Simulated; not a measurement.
**Formation energy and levels of the complex V_F-H in LiF (Fm-3m)**

Charge states of V_F-H in LiF (Fm-3m), set against the band edges. Model: a cell of 54 host atoms with 1 F taken out and 1 H put in.

Calculated with an electronic-structure code; place-levels on PBEsol runs: charge-transition levels and formation energies with image-charge correction and potential alignment at the atomic sites; PAW set soft_1.

## 1. Starting point

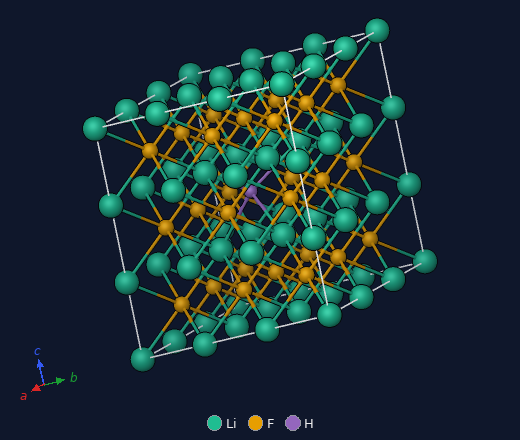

The cell as given, slightly off an axis (lithium teal, fluorine orange, hydrogen purple). Bonds to atoms that aren't drawn are left out. Some periodic images of atoms are drawn too.

The cell holds 54 atoms: 27 Li, 26 F and 1 H. Cell: a = 8.499 Å, b = 8.499 Å, c = 8.499 Å, α = 60.0°, β = 60.0°, γ = 60.0°. It derives from LiF (space group Fm-3m). Nearest the centre at fractional (0.500, 0.500, 0.500): H54 at 0.34 Å, Li28 at 2.00 Å, Li34 at 2.00 Å, Li32 at 2.00 Å, Li44 at 2.00 Å, Li46 at 2.00 Å, Li50 at 2.00 Å, F12 at 2.83 Å.

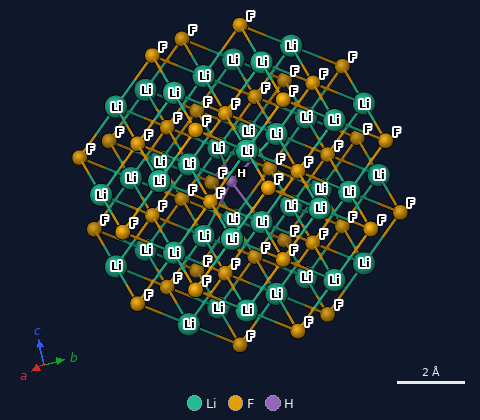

The atoms within 5 Å of the centre.

Coordinates:

```xyz
54
Lattice="0.0000 6.0099 6.0099 6.0099 0.0000 6.0099 6.0099 6.0099 0.0000" Properties=species:S:1:pos:R:3 pbc="T T T"
Li    0.0000    0.0000    0.0000
F     2.0033    2.0033    2.0033
Li    2.0033    2.0033    0.0000
F     4.0066    4.0066    2.0033
Li    4.0066    4.0066    0.0000
F     6.0099    6.0099    2.0033
Li    2.0033    0.0000    2.0033
F     4.0066    2.0033    4.0066
Li    4.0066    2.0033    2.0033
F     6.0099    4.0066    4.0066
Li    6.0099    4.0066    2.0033
F     8.0132    6.0099    4.0066
Li    4.0066    0.0000    4.0066
F     6.0099    2.0033    6.0099
Li    6.0099    2.0033    4.0066
F     8.0132    4.0066    6.0099
Li    8.0132    4.0066    4.0066
F    10.0165    6.0099    6.0099
Li    0.0000    2.0033    2.0033
F     2.0033    4.0066    4.0066
Li    2.0033    4.0066    2.0033
F     4.0066    6.0099    4.0066
Li    4.0066    6.0099    2.0033
F     6.0099    8.0132    4.0066
Li    2.0033    2.0033    4.0066
F     4.0066    4.0066    6.0099
Li    4.0066    4.0066    4.0066
Li    6.0099    6.0099    4.0066
F     8.0132    8.0132    6.0099
Li    4.0066    2.0033    6.0099
F     6.0099    4.0066    8.0132
Li    6.0099    4.0066    6.0099
F     8.0132    6.0099    8.0132
Li    8.0132    6.0099    6.0099
F    10.0165    8.0132    8.0132
Li    0.0000    4.0066    4.0066
F     2.0033    6.0099    6.0099
Li    2.0033    6.0099    4.0066
F     4.0066    8.0132    6.0099
Li    4.0066    8.0132    4.0066
F     6.0099   10.0165    6.0099
Li    2.0033    4.0066    6.0099
F     4.0066    6.0099    8.0132
Li    4.0066    6.0099    6.0099
F     6.0099    8.0132    8.0132
Li    6.0099    8.0132    6.0099
F     8.0132   10.0165    8.0132
Li    4.0066    4.0066    8.0132
F     6.0099    6.0099   10.0165
Li    6.0099    6.0099    8.0132
F     8.0132    8.0132   10.0165
Li    8.0132    8.0132    8.0132
F    10.0165   10.0165   10.0165
H     6.0099    6.3452    6.0099
```

Screening for the image-charge correction: ε∞ = 2.09, ε0 = 9.46, from a response run on this crystal (DFPT, PBEsol) at that run's own cell.

The cell's shortest repeat is 8.5 Å.

## 2. Charge states

A transition level is the Fermi level at which two charge states cost the same, so each charge needs its own total energy, at its own relaxed structure.

Each atom starts 0.05 Å or so off its site in a random direction: a symmetric start keeps its symmetry, and would miss off-centre moves and Jahn–Teller distortions. Forces are taken at one point at (¼, ¼, ¼). The cell holds 1 electron fewer than the neutral one, with a uniform background that keeps it neutral on the whole. The electron count is odd, so at least one spin is unpaired; this run locks the moment at 1 μB.

The sampling was tested on the host first: at the k-points planned (1x1x1 shifted 0.25 0.25 0.25) its energy lies 0.006 eV an atom from the dense-mesh value, under the bound of 0.02 eV set for this test; that bounds the host's error, not the defect's.

One of the inputs; charge, spin and start change from state to state.

qp1_M1.relax/input.yaml reads:

```yaml
crystal:
  lattice:
    - [0.0, 2.00329385, 2.00329385]
    - [2.00329385, 0.0, 2.00329385]
    - [2.00329385, 2.00329385, 0.0]
  atoms:
    - { symbol: Li, position: [0.0, 0.0, 0.0] }
    - { symbol: F, position: [0.5, 0.5, 0.5] }
  supercell: [3, 3, 3]
  defects:
    - { vacancy: 27 }
    - { interstitial: { symbol: H, position: [0.527894, 0.472106, 0.527894] } }
total_charge: 1
basis:
  ecutwfc: 420
  xc_grid: 2
hamiltonian:
  xc: pbesol
  pseudopotentials: { kind: paw, paw: { folder: soft_1 }, xc_functional: pbe }
kpoints:
  mp_grid: { grid: [1, 1, 1], shift: [0.25, 0.25, 0.25] }
magnetization:
  spin_polarized: true
  initial_magnetization: 1
  spin_locking: { lock_magnetization: hard }
scf:
  occupations: { method: fixed }
  max_iter: 60
output:
  forces: true
  charged_corrections:
    epsilon: 2.09
    static_epsilon: 9.46
    defect_position: [0.5, 0.5, 0.5]
relax:
  f_tol: 0.02
  max_steps: 80
  random_displacement: { amplitude: 0.05, seed: 5177 }
checkpoint:
  write: "../qp1_M1.relax.run"
  compress: false
  write_wavefunctions: true
  write_every: 100000
```

The run is started by

```sh
> dft run input.yaml --threads 4 --pin off --max-ram 7536MiB --backend cpu --events-out ev --progress --plain --runs-dir out
```

The relaxed structure is kept and the sampling changed to a 2×2×2 shifted mesh.

The run of this state that the levels use, under PBEsol:

qp1_M1.point/input.yaml reads:

```yaml
crystal:
  checkpoint: "../qp1_M1.relax.run"
  host: checkpoint
total_charge: 1
basis:
  ecutwfc: 420
  xc_grid: 2
hamiltonian:
  xc: pbesol
  pseudopotentials: { kind: paw, paw: { folder: soft_1 }, xc_functional: pbe }
kpoints:
  mp_grid: { grid: [2, 2, 2], shift: [0.5, 0.5, 0.5] }
magnetization:
  spin_polarized: true
  initial_magnetization: 1
  spin_locking: { lock_magnetization: hard }
scf:
  occupations: { method: fermi_dirac, width: 0.01 }
  max_iter: 60
output:
  forces: true
  eigenvalues: true
  charged_corrections:
    epsilon: 2.09
    static_epsilon: 9.46
    defect_position: [0.5, 0.5, 0.5]
  eigenstates: { localisation: true }
  populations: true
  efg: {}
checkpoint:
  read: "../qp1_M1.relax.run"
  write: "../qp1_M1.point.run"
  compress: false
  write_wavefunctions: false
  write_every: 100000
```

Relaxations under PBEsol at one point at (¼, ¼, ¼); times on 4 threads of Arm Neoverse V2, shared host:

```
charge  moment (μB)  occupations    outcome  steps  largest displacement against the far atoms (Å)  time
     0            0        fixed  converged      4                                            0.33  12 s
     0            2        fixed  converged     12                                            1.77  68 s
    +1            1        fixed  converged      5                                            0.32  31 s
```

Single points under PBEsol at a 2×2×2 shifted mesh; times on 4 threads of Arm Neoverse V2, shared host:

```
charge  moment (μB)  occupations    outcome  time
     0            0  fermi-dirac  converged  24 s
     0            2  fermi-dirac  converged  55 s
    +1            1  fermi-dirac  converged  51 s
```

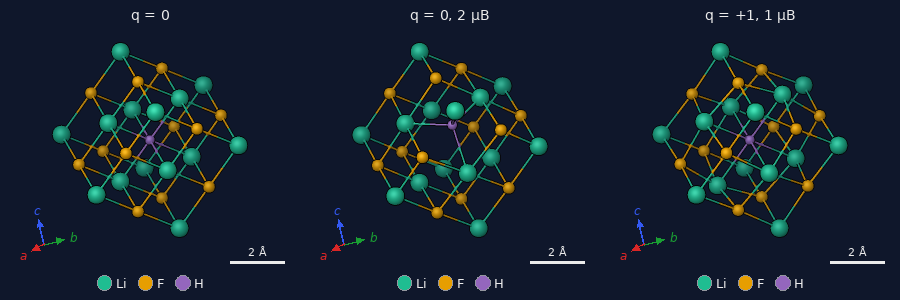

The structures near the centre after relaxation with PBEsol, by charge.

Distances (Å) from the ideal centre to the nearest atoms after relaxation with PBEsol:

```
charge  moment (μB)      1.       2.       3.       4.       5.       6.
     0            0  H 0.01  Li 2.01  Li 2.01  Li 2.01  Li 2.01  Li 2.01
     0            2  H 1.91  Li 2.05  Li 2.05  Li 2.06  Li 2.06  Li 2.06
    +1            1  H 0.02  Li 2.20  Li 2.20  Li 2.20  Li 2.21  Li 2.21
```

## 3. Placing the levels, PBEsol

A charged cell interacts with its images and the background, and its potential has another zero than the host's. place-levels removes the first by a point-charge model, screened by the static dielectric constant since the ions have relaxed around the charge, and the second by comparing potentials at atoms far from the defect.

The host is a run of the defect-free crystal in the same cutoffs, grids and k-points, so that basis and sampling errors cancel in part in the differences. The host is run in a cell of 2 atoms on a matching mesh. Its band edges are searched through the zone by a band path, so the gap is smaller than, or equal to, that on the mesh. Chemical potentials are energies per atom of F (F2 molecule) and H (H2 molecule), run with the same functional and cutoff.

levels.point.yaml reads:

```yaml
host:
  run: host.point.run
states: [q0.point.run, q0_M2.point.run, qp1_M1.point.run]
geometry_from:
  q0.point.run: q0.relax.run
  q0_M2.point.run: q0_M2.relax.run
  qp1_M1.point.run: qp1_M1.relax.run
chemical_potentials:
  F:
    energy: -797.650638
    dataset: "<sha256 of the dataset>"
  H:
    energy: -15.609228
    dataset: "<sha256 of the dataset>"
epsilon: 2.09
static_epsilon: 9.46
vertical:
  - { from: qp1_M1.point.run, to: qp1_M1.point_neutral.run }
```

The run is started by

```sh
> dft place-levels levels.point.yaml -- --threads 4 --pin off --max-ram 7536MiB
```

Numbers of over 12 decimals in the logs are rounded to 6 here.

What it wrote:

```text
[... repeated set-up lines and file paths are left out, and long positions are rounded to six places ...]
(+1/0) 1.897 eV above the valence edge, 7.161 eV under the conduction edge
formation energy of charge +1: +3.251 eV with the Fermi level at the valence edge
formation energy of charge 0: +5.148 eV with the Fermi level at the valence edge
vertical +1 to 0: no energy, since no alignment is typed
  the change from vertical[0].from (qp1_M1.point.run) to vertical[0].to (qp1_M1.point_neutral.run): by its potential at epsilon 2.09 it stands at 0.501 0.499 0.502, with an rms radius of about 0.9 Å (0.5 0.5 0.5 Å across the planes of the cell's vectors); [...]
  edges by pbesol, gap 9.057 eV; the host is sampled to repeats of 17.00 Å
  the defect's cells are sampled to repeats of 17.00 Å, like sampling
  charge +1: -26392.8579 eV with its correction of +0.156 eV, at epsilon 9.46, aligned at sites: -0.1347 eV, mean over 21 atomic sites at or beyond 4.25 Å from the defect at [0.5000, 0.5000, 0.5000], with +0.000000 for the charge's moments and without [...]
  charge 0: +0.000 eV for its dipole among its images, +0.000 omitted
  charge 0: states[1] (q0_M2.point.run) stands 5.608 eV higher, with a moment of 2.00 μB against 0.00
  of states[2] (qp1_M1.point.run): its alignment with the host at atomic sites is doubtful: the cell is too small to show whether the defect's potential has decayed: take a larger one
  of states[0] (q0.point.run): its alignment with the host at atomic sites is doubtful: the cell is too small to show whether the defect's potential has decayed: take a larger one
  of states[1] (q0_M2.point.run): its alignment with the host at atomic sites is doubtful: the cell is too small to show whether the defect's potential has decayed: take a larger one; [...]
```

Wall time 0.21 s (4 threads of Arm Neoverse V2, shared host).

Levels between the charges placed, in eV above the valence top:

```
        gap (eV)  (+1/0)
PBEsol      9.06    1.90
```

Corrections by state:

```
charge  moment (μB)  image terms and alignment (eV)  band filling (eV)  ε used  over the lowest of its charge, as the program ranks them, band filling apart (eV)
    +1          1.0                           0.156                  -    9.46                                                                              0.000
     0          0.0                           0.000                  -       -                                                                              0.000
     0          2.0                           0.000                  -       -                                                                              5.608
```

The charged structures listed were also run neutral, and place-levels reads from each pair, by the potential or the spins, how wide the charge is by which they differ; that can be the carrier of either run.

```
charge  rms radius (Å)  spread where it is widest against the cell (Å)  wide from (Å)  reading
    +1             0.9                                            0.53           1.20   narrow
```

The neutral runs of these pairs need not share the spin of the lowest neutral state, and very wide values only mean spread over the cell.

From the program's caveats on the states, each cut to its opening words:

- charge +1 (1 μB), 0, 0 (2 μB): its alignment with the host at atomic sites is doubtful: the cell is too small to show whether the defect's potential has decayed: take a larger one
- charge 0 (2 μB): its moments are held at its close (magnetization.spin_locking), by a field of 0.635 eV a Bohr magneton, and its energy and levels are of the state that this [...]

The host's formation energy from the elements is -2.957 eV per atom; it sets how far the chemical potentials can move.

Limit set by the element alone; other compounds of these elements are not counted. Chemical potentials from the elements' reference states: F 0.00 eV, Li -5.91 eV, H 0.00 eV. Formation energies (F-rich), with the Fermi level at the valence top and at the conduction bottom (gap 9.06 eV):

```
charge  at valence top (eV)  at conduction bottom (eV)  correction included (eV)
    +1                 3.25                      12.31                      0.16
     0                 5.15                       5.15                      0.00
```

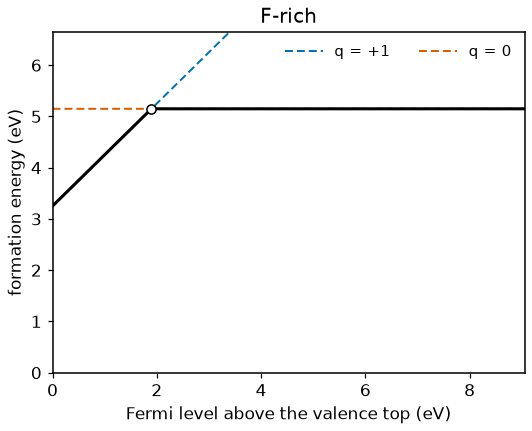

Formation energy against Fermi level; the thick line follows the lowest charge state and circles mark the transition levels.

Limit set by the element alone; other compounds of these elements are not counted. Chemical potentials from the elements' reference states: Li 0.00 eV, F -5.91 eV, H 0.00 eV. Formation energy by charge state (Li-rich; gap 9.06 eV):

```
charge  at valence top (eV)  at conduction bottom (eV)  correction included (eV)
    +1                -2.66                       6.40                      0.16
     0                -0.77                      -0.77                      0.00
```

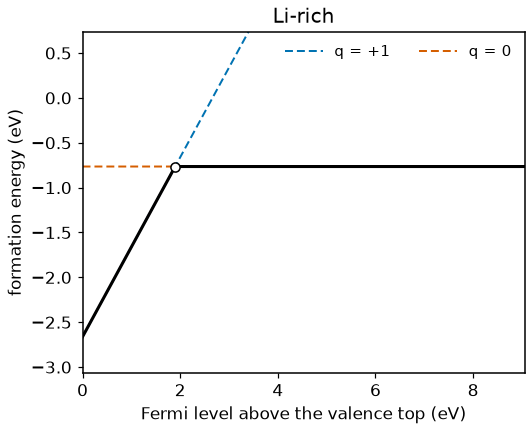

Formation energy against Fermi level; the thick line follows the lowest charge state and circles mark the transition levels.

## 4. The same at the relaxations' own k-points

The relaxations' own energies give the levels at their sampling, for comparison.

levels.relax_mesh.yaml reads:

```yaml
host:
  run: host.relax.run
states: [q0.relax.run, q0_M2.relax.run, qp1_M1.relax.run]
chemical_potentials:
  F:
    energy: -797.650638
    dataset: "<sha256 of the dataset>"
  H:
    energy: -15.609228
    dataset: "<sha256 of the dataset>"
```

The run is started by

```sh
> dft place-levels levels.relax_mesh.yaml -- --threads 4 --pin off --max-ram 7536MiB
```

What it wrote:

```text
(+1/0) 1.826 eV above the valence edge, 7.223 eV under the conduction edge
formation energy of charge +1: +3.234 eV with the Fermi level at the valence edge
formation energy of charge 0: +5.059 eV with the Fermi level at the valence edge
  edges by pbesol, gap 9.049 eV; the host is sampled to repeats of 8.50 Å
[... the lines on each state left out ...]
```

Wall time 0.09 s (4 threads).

Levels between neighbouring charges, in eV above the valence top:

```
                        gap (eV)  (+1/0)
one point at (¼, ¼, ¼)      9.05    1.83
  a 2×2×2 shifted mesh      9.06    1.90
```

Going from one point at (¼, ¼, ¼) to a 2×2×2 shifted mesh moves the levels that carry no band-filling term by up to 0.07 eV and formation energies against the elements by up to 0.09 eV.

## 5. Outcome

* gap of the host: 9.06 eV (PBEsol)
* level (plus 1/0): 1.90 eV above the valence top
* lowest of the charges placed, just above the valence top (0.02 eV): +1
* lowest of the charges placed, just below the conduction bottom (0.02 eV): 0
* lowest formation energy at mid-gap of the charges run, F-rich: 5.15 eV
* lowest formation energy at mid-gap of the charges run, Li-rich: -0.77 eV

Of the charges placed (0 and +1), the lowest changes at 1.90 eV (+1/0) above the valence top, in a gap of 9.06 eV. Charges above +1 and below 0 were not placed, so these runs say nothing of levels that involve them. States placed: +1 at 1 μB; 0 at 0 μB and 2 μB. Other spin states or structures, where not listed, weren't placed. H is taken at its element; compounds, which aren't counted here, bound the chemical potentials and would shift these formation energies. The lowest formation energy (Li-rich) is negative across the gap, so the defect would form by itself: these chemical potentials lie beyond what competing compounds allow, or the host is unstable against it. Going from one point at (¼, ¼, ¼) to a 2×2×2 shifted mesh moves the levels that carry no band-filling term by up to 0.07 eV and formation energies against the elements by up to 0.09 eV. The program doubts the alignment of potentials for at least one state, a sign that the cell is small. What this leaves open: the images are only 8.5 Å apart; PBEsol makes the gap too small and tends to spread out bound carriers; where a gas molecule sets a chemical potential or the host's formation energy, its binding is uncorrected.

[Logs are printed without paths, hosts, clocks, repeated set-up lines and the standing remarks that a program may print on its own settings, such as how far it seeks lower states.]

[Hosts, paths, dates, database ids (printed as entryN), source tags and the programs' standing remarks are cut or masked in the printed files.]

[Where a table of states has a column of steps, it counts the stored structures, which are thinned; the runs took as many ionic steps or more.]

[A defect's name tells the site on which it was built; relaxed atoms can leave that site.]

[For some hosts the program warned that the k-mesh of the response run may be too coarse for force constants and the static dielectric constant; such warnings are not shown here.]
